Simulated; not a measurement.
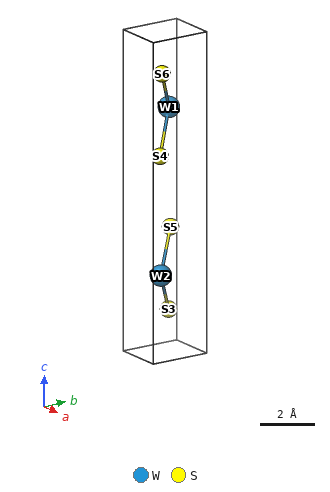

Fig. 1: The input geometry of run A (ball-and-stick view of the cell of the calculation, seen slightly off an axis; atoms are numbered from 1 in the order of the input).

**What a change does: single-point calculation on WS₂**

System: WS₂ (P1, 6 atoms in the cell).
Method of run A: DFT PBE+D3(BJ), scalar-relativistic, plane waves, PAW, no spin polarisation.

The structure derives from a Materials Project entry. Text and figures count atoms from 1; the logs count them from 0 in places.

## The input, run A
```yaml
crystal:
  lattice:
    - [3.1540686901, 0.0, 0.0]
    - [-1.5770343451, 2.7315036109, 0.0]
    - [0.0, 0.0, 12.1427509846]
  atoms:
    - { symbol: W, position: [0.3332472447, 0.6666666667, 0.7499331087] }
    - { symbol: W, position: [0.6595421732, 0.3333333333, 0.2500668913] }
    - { symbol: S, position: [0.3206631069, 0.6666666667, 0.1203774713] }
    - { symbol: S, position: [0.633535028, 0.3333333333, 0.6202447091] }
    - { symbol: S, position: [0.3871073053, 0.6666666667, 0.3797552909] }
    - { symbol: S, position: [0.7000418278, 0.3333333333, 0.8796225287] }
basis:
  ecutwfc: 420
kpoints:
  mp_grid: { grid: [12, 12, 4] }
hamiltonian:
  xc: pbe
  dispersion: d3bj
scf:
  occupations: { method: gaussian, width: 0.05 }
output:
  forces: true
  stress: true
  eigenvalues: true
```

Launched with:
```bash
dft run input.yaml --threads 2 --pin off --max-ram 4096MiB --backend cpu --events-out ev --progress --plain --runs-dir out
```

Hardware: 2 threads of AMD EPYC (Zen 5), 64 GiB of memory available, shared host.

## Output, shortened to warnings, some set-up lines, iterations and results (run A)
```
Basis set: ecut = 420 eV, 2033 PW (Γ), exchange–correlation on 48×48×180 points (8 copies of the dense FFT grid, shifted against one another)
Symmetry: 1 space group operations
k-points: 292 of 576 (time reversal used)
Initial density: superposition of atomic densities (neutral atoms: chi_scale 0, normalization atom), corrected by the library's trained network
[...]
SCF iter   1: F=—  HF=-24385.005263 eV  |F-HF|=—  |Δ(HF+E_count)|=         —  Δρ=5.12e-3  dr2=1.15e-2  ethr=1.77e-3  ⟨swp⟩=6.3  Hψ=43831  notcnv=0
SCF iter   2: F=—  HF=-24385.010266 eV  |F-HF|=—  |Δ(HF+E_count)|=   5.00e-3  Δρ=2.87e-3  dr2=2.58e-3  ethr=2.21e-5  ⟨swp⟩=2.0  Hψ=14922  notcnv=0  defer=8
SCF iter   3: F=—  HF=-24385.014584 eV  |F-HF|=—  |Δ(HF+E_count)|=   4.32e-3  Δρ=7.07e-4  dr2=4.52e-4  ethr=4.96e-6  ⟨swp⟩=2.0  Hψ=13071  notcnv=0  defer=8
SCF iter   4: F=—  HF=-24385.014770 eV  |F-HF|=—  |Δ(HF+E_count)|=   1.86e-4  Δρ=1.01e-4  dr2=1.98e-5  ethr=8.68e-7  ⟨swp⟩=2.0  Hψ=12983  notcnv=0  defer=5
SCF iter   5: F=—  HF=-24385.014826 eV  |F-HF|=—  |Δ(HF+E_count)|=   5.58e-5  Δρ=3.52e-5  dr2=1.61e-6  ethr=3.80e-8  ⟨swp⟩=2.0  Hψ=13141  notcnv=0  defer=5
SCF iter   6: F=—  HF=-24385.014826 eV  |F-HF|=—  |Δ(HF+E_count)|=   7.13e-7  Δρ=1.01e-5  dr2=2.00e-7  ethr=3.09e-9  ⟨swp⟩=2.0  Hψ=13685  notcnv=0  defer=5
SCF iter   7: F=—  HF=-24385.014826 eV  |F-HF|=—  |Δ(HF+E_count)|=   7.40e-8  Δρ=5.76e-6  dr2=1.00e-7  ethr=1.92e-10  ⟨swp⟩=7.7  Hψ=39415  notcnv=0
SCF iter   8: F=-24385.014826 eV  HF=-24385.014826 eV  |F-HF|=7.68e-10  |Δ(HF+E_count)|=   5.42e-9  Δρ=1.26e-6  dr2=3.48e-9  ethr=1.92e-10  ⟨swp⟩=4.3  Hψ=30498  notcnv=0
SCF 1 converged in 8 iterations: F = -24385.014826 eV  dr2 = 3.48e-9
SCF converged after 8 iterations
Free energy (F): -24385.014826 eV
Harris-Foulkes:  -24385.014826 eV  (|F-HF|=7.68e-10)
Internal energy: -24385.014826 eV  (E = F + TS)
E sigma→0 (E₀):  -24385.014826 eV
Fermi energy:    12.506392 eV
--- Per-component energies (eV) ---
  E_band       = -357.483137
  E_kinetic    = 1335.390973
  E_local      = -3365.102712  (includes V_loc(G=0)·N_el)
  E_nonlocal   = 115.023471
  E_hartree    = 1329.549589
  E_xc         = -925.387631
  E_vxc        = -831.539323  (∫ρ·V_xc dr)
  E_paw        = -19526.427371  (= ΣΔE_a)
  E_vpaw       = -270.357208  (= ΣTr[D̂ρ^β])
  E_aug_tail   = -0.000113  (compensation charges beyond the density's cutoff)
  E_ewald      = -3345.449789
  E_disp       = -2.611244  (pairwise vdW)
  E_smearing   = -0.000000  (= −TS)
  E_closure    = 0.000000  (closes the sum)
  Σ components = -24385.014826   (vs F -24385.014826, Δ=0.00e0)
--- Forces (eV/Å), atoms counted from 1 ---
  atom   1  W      0.02067016     0.17803105    -0.00432186
  atom   2  W      1.84665866    -0.21668267    -0.44465336
  atom   3  S      0.13442779    -0.03912244    -0.01594912
  atom   4  S      1.06353978    -0.09325984    -0.13485884
  atom   5  S     -1.99264162     0.26378219     0.45802851
  atom   6  S     -1.07265430    -0.09274825     0.14174574
  max |Σ_I F_I| component: 8.93e-6 eV/Å
--- Stress (GPa, compression-positive) ---
        0.611443      -0.972491      -9.726335
       -0.972491       0.623438       0.693607
       -9.726335       0.693607       1.865109
  P = ⅓ Tr σ = 1.0333 GPa (10.333 kbar)
```

The input of run B differs as follows (lines with − go, lines with + come):
```diff
-    - { symbol: W, position: [0.3332472447, 0.6666666667, 0.7499331087] }
-    - { symbol: W, position: [0.6595421732, 0.3333333333, 0.2500668913] }
-    - { symbol: S, position: [0.3206631069, 0.6666666667, 0.1203774713] }
-    - { symbol: S, position: [0.633535028, 0.3333333333, 0.6202447091] }
-    - { symbol: S, position: [0.3871073053, 0.6666666667, 0.3797552909] }
-    - { symbol: S, position: [0.7000418278, 0.3333333333, 0.8796225287] }
+    - { symbol: W, position: [0.3334982074, 0.6666666667, 0.7499331087] }
+    - { symbol: W, position: [0.6785194294, 0.3333333333, 0.2500668913] }
+    - { symbol: S, position: [0.2924488233, 0.6666666667, 0.1203774713] }
+    - { symbol: S, position: [0.6597441077, 0.3333333333, 0.6202447091] }
+    - { symbol: S, position: [0.3058520035, 0.6666666667, 0.3797552909] }
+    - { symbol: S, position: [0.6730429522, 0.3333333333, 0.8796225287] }
```

Predict how the results change.

With the same functional and potentials, run B lies 12.0 meV per atom lower. The pressure goes from 1.03 to 0.78 GPa. The largest force goes from 2.062 to 3.059 eV/Å. The number of SCF iterations is the same.

## Output, shortened to warnings, some set-up lines, iterations and results (run B)
```
Basis set: ecut = 420 eV, 2033 PW (Γ), exchange–correlation on 48×48×180 points (8 copies of the dense FFT grid, shifted against one another)
Symmetry: 1 space group operations
k-points: 292 of 576 (time reversal used)
Initial density: superposition of atomic densities (neutral atoms: chi_scale 0, normalization atom), corrected by the library's trained network
[...]
SCF iter   1: F=—  HF=-24385.077248 eV  |F-HF|=—  |Δ(HF+E_count)|=         —  Δρ=5.21e-3  dr2=1.12e-2  ethr=1.77e-3  ⟨swp⟩=6.3  Hψ=43840  notcnv=0
SCF iter   2: F=—  HF=-24385.082150 eV  |F-HF|=—  |Δ(HF+E_count)|=   4.90e-3  Δρ=2.91e-3  dr2=2.74e-3  ethr=2.16e-5  ⟨swp⟩=2.0  Hψ=14992  notcnv=0  defer=15
SCF iter   3: F=—  HF=-24385.086390 eV  |F-HF|=—  |Δ(HF+E_count)|=   4.24e-3  Δρ=7.30e-4  dr2=4.36e-4  ethr=5.26e-6  ⟨swp⟩=2.0  Hψ=13089  notcnv=0  defer=15
SCF iter   4: F=—  HF=-24385.086561 eV  |F-HF|=—  |Δ(HF+E_count)|=   1.71e-4  Δρ=1.09e-4  dr2=2.58e-5  ethr=8.38e-7  ⟨swp⟩=2.0  Hψ=13010  notcnv=0  defer=8
SCF iter   5: F=—  HF=-24385.086619 eV  |F-HF|=—  |Δ(HF+E_count)|=   5.78e-5  Δρ=3.77e-5  dr2=2.70e-6  ethr=4.96e-8  ⟨swp⟩=2.0  Hψ=12878  notcnv=0  defer=8
SCF iter   6: F=—  HF=-24385.086619 eV  |F-HF|=—  |Δ(HF+E_count)|=   3.24e-7  Δρ=1.34e-5  dr2=3.89e-7  ethr=5.19e-9  ⟨swp⟩=2.0  Hψ=13347  notcnv=0  defer=16
SCF iter   7: F=—  HF=-24385.086619 eV  |F-HF|=—  |Δ(HF+E_count)|=   4.82e-8  Δρ=8.28e-6  dr2=2.50e-7  ethr=1.92e-10  ⟨swp⟩=7.5  Hψ=41956  notcnv=0
SCF iter   8: F=-24385.086619 eV  HF=-24385.086619 eV  |F-HF|=8.37e-11  |Δ(HF+E_count)|=   2.26e-8  Δρ=1.90e-6  dr2=5.00e-9  ethr=1.92e-10  ⟨swp⟩=3.8  Hψ=35396  notcnv=0
SCF 1 converged in 8 iterations: F = -24385.086619 eV  dr2 = 5.00e-9
SCF converged after 8 iterations
Free energy (F): -24385.086619 eV
Harris-Foulkes:  -24385.086619 eV  (|F-HF|=8.37e-11)
Internal energy: -24385.086619 eV  (E = F + TS)
E sigma→0 (E₀):  -24385.086619 eV
Fermi energy:    12.470129 eV
--- Per-component energies (eV) ---
  E_band       = -357.474658
  E_kinetic    = 1335.169467
  E_local      = -3364.103536  (includes V_loc(G=0)·N_el)
  E_nonlocal   = 114.988378
  E_hartree    = 1329.139707
  E_xc         = -925.343998
  E_vxc        = -831.484188  (∫ρ·V_xc dr)
  E_paw        = -19526.400461  (= ΣΔE_a)
  E_vpaw       = -270.325057  (= ΣTr[D̂ρ^β])
  E_aug_tail   = -0.000115  (compensation charges beyond the density's cutoff)
  E_ewald      = -3345.924968
  E_disp       = -2.611092  (pairwise vdW)
  E_smearing   = -0.000000  (= −TS)
  E_closure    = 0.000000  (closes the sum)
  Σ components = -24385.086619   (vs F -24385.086619, Δ=0.00e0)
--- Forces (eV/Å), atoms counted from 1 ---
  atom   1  W     -0.04100368     0.00616571     0.00248306
  atom   2  W     -3.05271632    -0.11982911     0.14853284
  atom   3  S      1.74943245     0.11081050    -0.35389589
  atom   4  S      0.22533114    -0.00334125    -0.00612221
  atom   5  S      1.32176785     0.00947899     0.20366259
  atom   6  S     -0.20281136    -0.00328462     0.00534478
  max |Σ_I F_I| component: 5.17e-6 eV/Å
--- Stress (GPa, compression-positive) ---
        0.466388       1.646812      -1.951964
        1.646812       0.561295      -0.231572
       -1.951964      -0.231571       1.323116
  P = ⅓ Tr σ = 0.7836 GPa (7.836 kbar)
```

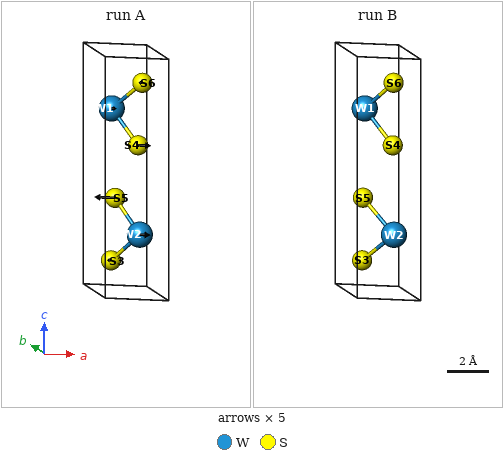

Fig. 2: The two input geometries at one scale (ball-and-stick view of the cell of the calculation, seen slightly off an axis). The black arrows on the first give the shifts of the atoms relative to the cell, with their mean removed, magnified 5 times. The largest move is that of S5, 0.21 Å. By element the largest moves are S 0.21 Å, W 0.11 Å. (The mean shift of all atoms is removed.) The cell doesn't change. Among the contacts that change: W2–S5 2.537 → 2.328 Å, W2–S3 2.419 → 2.520 Å, W1–S4 2.477 → 2.422 Å.

## The two runs side by side

```csv
quantity,run A,run B
outcome,converged,converged
free energy per atom (eV),−4064.1691,−4064.1811
gap on the mesh (eV),0.84,0.85
pressure (GPa),1.03,0.78
largest force (eV/Å),2.062,3.059
SCF iterations,8,8
irreducible k-points,292,292
plane waves at Γ,2033,2033
wall time (shared host),12 s,13 s
```

For both runs: Spin–orbit coupling is left out, which matters for W.
